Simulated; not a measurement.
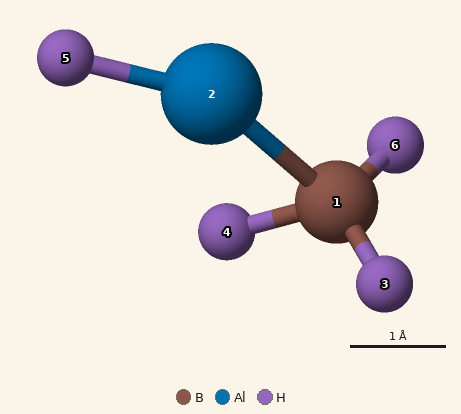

The input geometry (ball-and-stick view, seen at a tilt; atoms are numbered from 1 in the order of the input). Sticks mark near contacts. Bond lengths as drawn: Al–B 2.02 Å, Al–H 1.60 Å and B–H 1.20 to 1.26 Å.

# Run report: AlBH₄, single-point calculation

The run: single-point calculation of AlBH₄. Method and program: RKS r2SCAN-D4/def2-TZVPP.

The geometry comes from this level: PBE0-D4/def2-TZVP.

**Input**
```yaml
crystal:
  periodic: [false, false, false]
  atoms:
    - {symbol: B, position_ang: [-0.174254, -1.179629, 0.381134]}
    - {symbol: Al, position_ang: [-0.004513, 0.681942, -0.375432]}
    - {symbol: H, position_ang: [-0.949269, -1.872808, -0.215041]}
    - {symbol: H, position_ang: [0.944179, -1.104283, -0.198089]}
    - {symbol: H, position_ang: [0.887459, 1.730176, -1.200168]}
    - {symbol: H, position_ang: [-0.067592, -1.232334, 1.573591]}
basis:
  gaussian: {orbitals: def2-TZVPP}
hamiltonian: {xc: r2scan, dispersion: d4}
```

Run on 2 threads of Intel Xeon @ 2.50GHz, 11 GiB of memory available, shared host.

Run as:
```bash
dft run in.yaml --threads 2 --pin off --events-out ev --progress --plain --max-ram 4352MiB
```

**What the program printed**
```
Functional definition: r2SCAN
  name "r2SCAN"
  cite "Furness, Kaplan, Ning, Perdew & Sun, J. Phys. Chem. Lett. 11, 8208 (2020) doi:10.1021/acs.jpclett.0c02405"
  cite "Furness, Kaplan, Ning, Perdew & Sun, J. Phys. Chem. Lett. 11, 9248 (2020) doi:10.1021/acs.jpclett.0c03077"
  parent r2scan
  parameter k0 = 0.174
  parameter k1 = 0.065
  parameter a1 = 4.9479
  exchange = r2scan_x(k0 = k0, k1 = k1, a1 = a1)
  correlation = r2scan_c
674 factors; their error is unknown
mean field evaluation 1: about -7327.2634 eV, gradient 4.8e1 eV
mean field evaluation 2: about -7285.0456 eV, gradient 9.7e1 eV
mean field evaluation 4: about -7335.6707 eV, gradient 5.2e0 eV
mean field evaluation 8: about -7335.7904 eV, gradient 2.7e-1 eV
mean field evaluation 16: about -7335.7905 eV, gradient 1.9e-5 eV
mean field -7335.79051419 eV, -269.5853290193 hartree, gradient 1.9e-5 eV, S^2 0.000000; 0 other end points of the search recorded, 0 dependent functions left out
reference -7335.79052735 eV, -269.5853295028 hartree; 11, 11 occupied and 118, 118 virtual orbitals, 674 factors
Total energy: -7335.80694057 eV, -269.5859326774 hartree
```

**Results in brief**

| quantity | value |
| --- | --- |
| outcome | converged |
| total energy | −7335.8069 eV |
| mean-field energy | −7335.7905 eV |
| dispersion energy | −0.0164 eV |
| SCF solution under orbital rotations | stable |
| wall time | 2.3 s (CPU time 4 s) |
| peak memory | 0.15 GiB |
